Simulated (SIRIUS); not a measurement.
Input

```
{
  "control": {
    "processing_unit": "cpu",
    "std_evp_solver_name": "lapack",
    "gen_evp_solver_name": "lapack",
    "verbosity": 2,
    "print_forces": true,
    "ortho_rf": true,
    "use_second_variation": true,
    "rmt_max": 3.0,
    "num_bands_to_print": 24,
    "save_wf": true
  },
  "parameters": {
    "electronic_structure_method": "full_potential_lapwlo",
    "xc_functionals": ["XC_GGA_X_PBE_SOL", "XC_GGA_C_PBE_SOL"],
    "core_relativity": "dirac",
    "valence_relativity": "iora",
    "num_fv_states": 37,
    "smearing": "fermi_dirac",
    "smearing_width": 0.0018374661,
    "pw_cutoff": 24,
    "gk_cutoff": 4.62,
    "lmax_apw": 13,
    "lmax_rho": 8,
    "lmax_pot": 8,
    "num_mag_dims": 0,
    "auto_rmt": 0,
    "ngridk": [7, 7, 6],
    "shiftk": [0, 0, 0],
    "num_dft_iter": 80,
    "energy_tol": 1e-07,
    "density_tol": 1e-05,
    "use_symmetry": true
  },
  "settings": {"tol_ne": 1e-10},
  "iterative_solver": {"type": "exact"},
  "mixer": {"type": "anderson", "beta": 0.5, "max_history": 8},
  "unit_cell": {
    "lattice_vectors": [[7.2068394886, 0.0, 0.0], [0.0, 7.2068394886, 0.0], [0.0, 0.0, 9.2349277318]],
    "atom_types": ["O", "Sn"],
    "atom_files": {"O": "O.json", "Sn": "Sn.json"},
    "atoms": {"O": [[0.0, 0.0, 0.0], [0.5, 0.5, 0.0]], "Sn": [[0.5, 0.0, 0.76462614], [0.0, 0.5, 0.23537386]]}
  }
}
```

Command:

```sh
OMP_NUM_THREADS=2 sirius.scf --input=sirius_start.json --output=start.json
OMP_NUM_THREADS=2 sirius.scf --input=sirius.json --output=output.json --task=1
```

Below, planes, directions and counts refer to the conventional cell (a = 3.81 Å, b = 3.81 Å, c = 4.89 Å, α = 90.00°, β = 90.00°, γ = 90.00°).

Space group P4/nmm; a structure from a database of computed crystals, not necessarily the ambient phase.

Method: Kohn-Sham DFT of a periodic cell, PBEsol, all-electron FP-LAPW in SIRIUS 7.12.0.

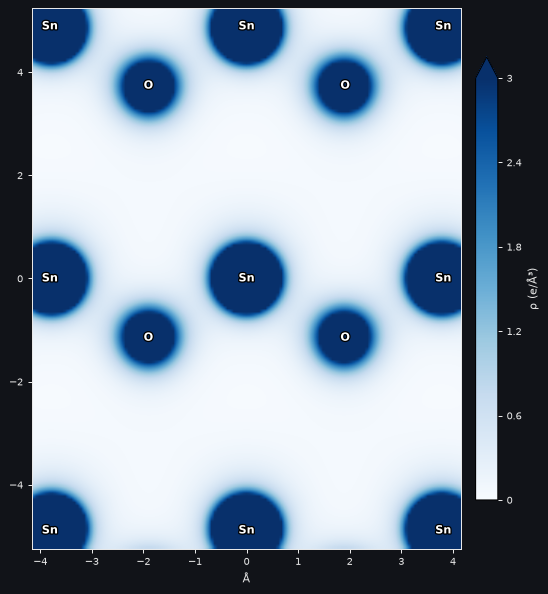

SnO. Total electron density on the (100) plane of the conventional cell.

The calculation treats all electrons.

Question: Describe what can be read from this map.

Answer:
- The section cuts through Sn and O sites.
- Sn–O (2.23 Å): the density is about 0.47 e/Å³ at the midpoint.
- Between the atoms the lowest density in this plane is 0.02 e/Å³.

The PBEsol single point behind this (4 atoms in its input) took 14 min of wall time on 2 threads of Intel Xeon at 2.5 GHz (Skylake/Cascade Lake). The host was shared, so the time is rough.
